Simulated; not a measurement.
# Atoms in SnSeS

SnSeS in the trigonal space group P3m1, with a = 3.701 Å and c = 6.245 Å. Cell and atoms were relaxed with PBEsol.

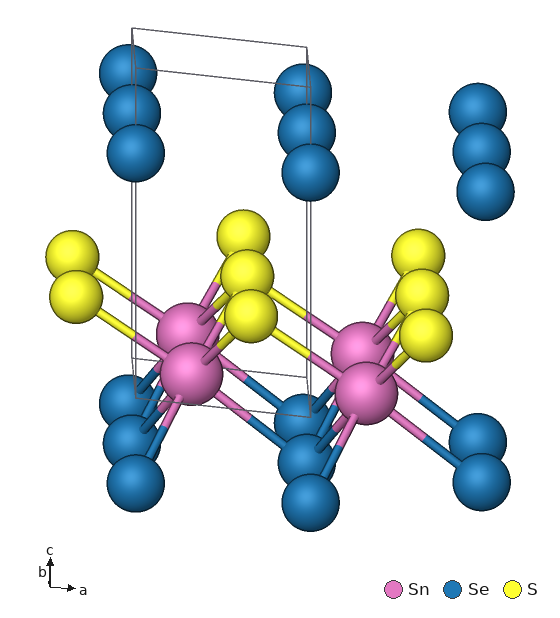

Thin lines mark the conventional cell. Atoms beyond the cell are drawn where they complete the neighbours of those inside.

**By how many S or Se atoms is Sn surrounded, and in which shape?** Three Se and three S, at the corners of an octahedron, three at 2.59 Å and three at 2.72 Å.

**And seen from Se: to which atoms is it bound?** To three Sn.

**And seen from S: to which atoms is it bound?** To three Sn.

The structure is taken as given: this run doesn't tell whether it is the form that the compound takes at room conditions.

Cost of the run (cell relaxation, PBEsol, SnSeS, 3 atoms, k-mesh 12×12×6, cutoff 420 eV): 53 s of wall time on 4 threads of Intel Xeon Platinum 8375C at 2.90GHz (Ice Lake), shared host.
